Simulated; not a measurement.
## Geometry relaxation, with input and output: NH$_{3}$

System: NH$_{3}$.
Method: RKS PBE0-D4/def2-TZVP.

Figures and captions count atoms from 1; the log counts them from 0 in places.

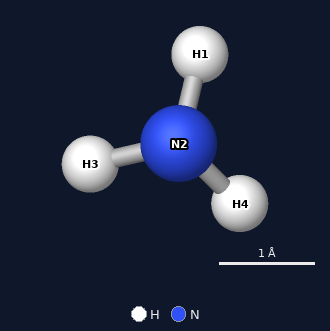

**Figure 1.** The structure as given in the input (ball-and-stick view, seen on its broad side; atoms are numbered from 1 in the order of the input). Bond lengths as drawn: H–N 1.01 Å.

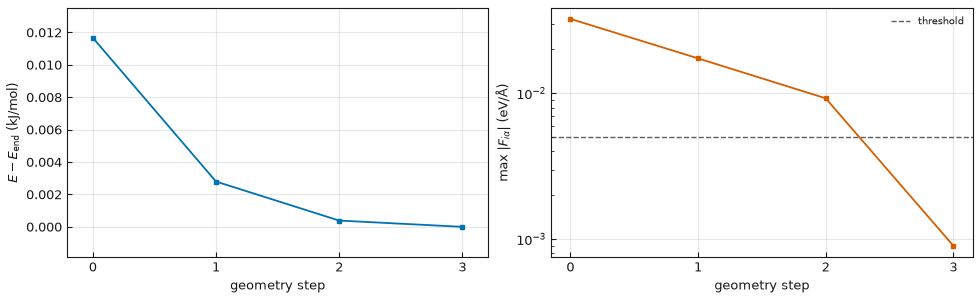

**Figure 2.** Progress of the relaxation, step by step (the first geometry is step 0 here and step 1 in the log). The atoms keep their places after the best rigid fit (all moves are under 0.005 Å). Over 3 geometry steps the energy falls by 0.01 kJ/mol. The largest force component goes from 0.032 to 0.0009 eV/Å.

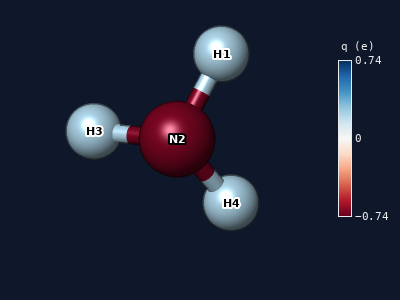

**Figure 3.** Mulliken charges, as the colour of each atom (ball-and-stick view, seen at a tilt; atoms are numbered from 1 in the order of the input; Mulliken charges depend strongly on the basis). By element: H +0.23 and N −0.70 e.

These pictures come from the run below.

The input
```yaml
crystal:
  periodic: [false, false, false]
  atoms:
    - {symbol: H, position_ang: [0.440630, -0.234267, 2.616002]}
    - {symbol: N, position_ang: [1.007325, 0.029190, 1.819054]}
    - {symbol: H, position_ang: [1.933744, 0.245333, 2.165597]}
    - {symbol: H, position_ang: [1.089052, -0.788029, 1.225757]}
basis:
  gaussian: {orbitals: def2-TZVP}
hamiltonian: {xc: pbe0, dispersion: d4}
relax: {f_tol: 0.005, max_steps: 200}
```

Command:
```bash
dft run in.yaml --threads 8 --pin off --events-out ev --progress --plain --max-ram 19148MiB
```

Log
```
Functional definition: PBE0
  name "PBE0"
  cite "Adamo & Barone, J. Chem. Phys. 110, 6158 (1999) doi:10.1063/1.478522"
  cite "Perdew, Burke & Ernzerhof, Phys. Rev. Lett. 77, 3865 (1996) doi:10.1103/PhysRevLett.77.3865"
  parent pbe
  parameter a = 0.25
  parameter kappa = 0.804
  parameter beta = 0.06672455060314922
  exchange = (1 - a)*pbe_x(kappa = kappa, mu = beta*pi^2/3) + a*exact_x
  correlation = pbe_c(beta = beta)
287 factors; their error is unknown
mean field evaluation 1: about -1532.4592 eV, gradient 5.4e1 eV
mean field evaluation 2: about -1528.0139 eV, gradient 6.8e1 eV
mean field evaluation 4: about -1537.8008 eV, gradient 1.4e-1 eV
mean field evaluation 8: about -1537.7991 eV, gradient 2.2e-1 eV
mean field -1537.79919315 eV, -56.5130779904 hartree, gradient 3.6e-5 eV, S^2 0.000000; 0 other end points of the search recorded, 0 dependent functions left out
the calculation of the forces begins
reference -1537.79920945 eV, -56.5130785895 hartree; 5, 5 occupied and 44, 44 virtual orbitals, 287 factors
relax step   1: F+E_penalty+E_count = -1537.80830599 eV  Δ(F+E_penalty+E_count) = +0.000e0 eV  max|allowed force component| = 3.244e-2 eV/Å  Δτ_max = 0.0000 Å  (20 SCF iters, accepted)
these checks for a lower state are left out or cut short: starts, cluster_reference, orbital_swaps, neighbouring_geometries, increment
287 factors; their error is unknown
mean field evaluation 16: about -1537.8010 eV, gradient 6.2e-5 eV
mean field -1537.79928564 eV, -56.5130813896 hartree, gradient 8.6e-6 eV, S^2 0.000000; 0 other end points of the search recorded, 0 dependent functions left out
the calculation of the forces begins
reference -1537.79930193 eV, -56.5130819882 hartree; 5, 5 occupied and 44, 44 virtual orbitals, 287 factors
relax step   2: F+E_penalty+E_count = -1537.80839807 eV  Δ(F+E_penalty+E_count) = -9.208e-5 eV  max|allowed force component| = 1.738e-2 eV/Å  Δτ_max = 0.0013 Å  (26 SCF iters, accepted)
these checks for a lower state are left out or cut short: starts, cluster_reference, orbital_swaps, neighbouring_geometries, increment
287 factors; their error is unknown
mean field -1537.79930504 eV, -56.5130821024 hartree, gradient 8.6e-6 eV, S^2 0.000000; 0 other end points of the search recorded, 0 dependent functions left out
the calculation of the forces begins
reference -1537.79932132 eV, -56.5130827006 hartree; 5, 5 occupied and 44, 44 virtual orbitals, 287 factors
relax step   3: F+E_penalty+E_count = -1537.80842263 eV  Δ(F+E_penalty+E_count) = -2.456e-5 eV  max|allowed force component| = 9.252e-3 eV/Å  Δτ_max = 0.0021 Å  (26 SCF iters, accepted)
these checks for a lower state are left out or cut short: starts, cluster_reference, orbital_swaps, neighbouring_geometries, increment
287 factors; their error is unknown
mean field evaluation 32: about -1537.7993 eV, gradient 4.9e-5 eV
mean field -1537.79931146 eV, -56.5130823385 hartree, gradient 8.6e-6 eV, S^2 0.000000; 0 other end points of the search recorded, 0 dependent functions left out
the calculation of the forces begins
reference -1537.79932774 eV, -56.5130829368 hartree; 5, 5 occupied and 44, 44 virtual orbitals, 287 factors
relax step   4: F+E_penalty+E_count = -1537.80842724 eV  Δ(F+E_penalty+E_count) = -4.610e-6 eV  max|allowed force component| = 9.022e-4 eV/Å  Δτ_max = 0.0004 Å  (26 SCF iters, accepted)
287 factors; their error is unknown
mean field -1537.79931146 eV, -56.5130823385 hartree, gradient 8.6e-6 eV, S^2 0.000000; 1 other end points of the search recorded, 0 dependent functions left out
the calculation of the forces begins
reference -1537.79932774 eV, -56.5130829368 hartree; 5, 5 occupied and 44, 44 virtual orbitals, 287 factors
Total energy: -1537.80844352 eV, -56.5134179353 hartree
Atom 0 at     0.442277    -0.234759     2.615716 Å, force     0.000132     0.000405     0.000144 eV/Å
Atom 1 at     1.005754     0.031132     1.817530 Å, force    -0.000902    -0.000584    -0.000058 eV/Å
Atom 2 at     1.932629     0.243340     2.165596 Å, force     0.000394    -0.000055     0.000130 eV/Å
Atom 3 at     1.090091    -0.787486     1.227568 Å, force     0.000376     0.000234    -0.000216 eV/Å
Dipole moment:     0.140069    -0.272856     0.174014 e Å
```

Trajectory as extended XYZ (Å, eV, eV/Å), 4 frames, from step=1 to step=4
```
4
Properties=species:S:1:pos:R:3:forces:R:3 step=1 energy=-1537.80831
H     0.4406   -0.2343    2.6160    0.0238   0.0003  -0.0099
N     1.0073    0.0292    1.8191   -0.0274  -0.0076  -0.0242
H     1.9337    0.2453    2.1656   -0.0076  -0.0207   0.0016
H     1.0891   -0.7880    1.2258    0.0111   0.0280   0.0324
4
Properties=species:S:1:pos:R:3:forces:R:3 step=2 energy=-1537.80840
H     0.4415   -0.2345    2.6157    0.0059  -0.0026   0.0036
N     1.0066    0.0299    1.8184   -0.0174   0.0097  -0.0146
H     1.9330    0.2443    2.1655    0.0050  -0.0079   0.0045
H     1.0896   -0.7875    1.2268    0.0065   0.0008   0.0065
4
Properties=species:S:1:pos:R:3:forces:R:3 step=3 energy=-1537.80842
H     0.4423   -0.2347    2.6160    0.0032   0.0010  -0.0079
N     1.0055    0.0314    1.8173    0.0093  -0.0075   0.0064
H     1.9326    0.2431    2.1656   -0.0091   0.0000  -0.0038
H     1.0903   -0.7876    1.2275   -0.0033   0.0065   0.0053
4
Properties=species:S:1:pos:R:3:forces:R:3 step=4 energy=-1537.80843
H     0.4423   -0.2348    2.6157    0.0001   0.0004   0.0001
N     1.0058    0.0311    1.8175   -0.0009  -0.0006  -0.0001
H     1.9326    0.2433    2.1656    0.0004  -0.0001   0.0001
H     1.0901   -0.7875    1.2276    0.0004   0.0002  -0.0002
```

Key numbers

| quantity | value |
| --- | --- |
| outcome | converged |
| total energy | −1537.8084 eV |
| mean-field energy | −1537.7993 eV |
| dispersion energy | −0.0091 eV |
| SCF solution under orbital rotations | stable |
| largest force (length of the vector) at the end | 0.001 eV/Å |
| dipole moment | 1.69 D |
| hardware | 8 threads of Intel Xeon, 31 GiB of memory available, shared host |
| wall time | 0.6 s (CPU time 2.7 s) |
| peak memory | 0.57 GiB |
